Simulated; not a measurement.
# Rb interstitial in Rb₂PtF₆: how the atoms around it move

A Rb interstitial in Rb₂PtF₆, a crystal with space group P3̄m1: charge state −1, in a supercell of 55 atoms whose total spin moment was set to 2 μB. The atoms were relaxed with PBEsol.

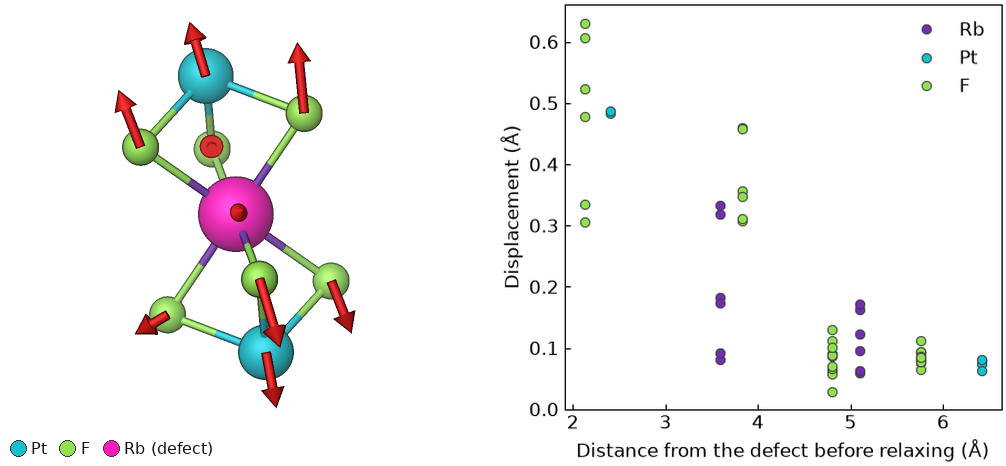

Left: the surroundings of the defect before relaxing, with arrows 2 times as long as the displacements. Right: how far each other atom moves.

The nearest neighbours of the Rb atom are six F. Their distance from it grows from 2.12 to 2.53 Å on average. Rb itself leaves the site's centre by 0.18 Å. The largest displacement of another atom is 0.63 Å; beyond 4.8 Å, half the shortest distance between a defect and its periodic image, no atom moves by more than 0.18 Å.

Cost of the run (relaxation of atoms, PBEsol, spin-polarised, Rb13Pt6F36, 55 atoms, charge -1, k-mesh 1×1×1, cutoff 420 eV): 7.4 min of wall time on 4 threads of Arm Neoverse V1, shared host.
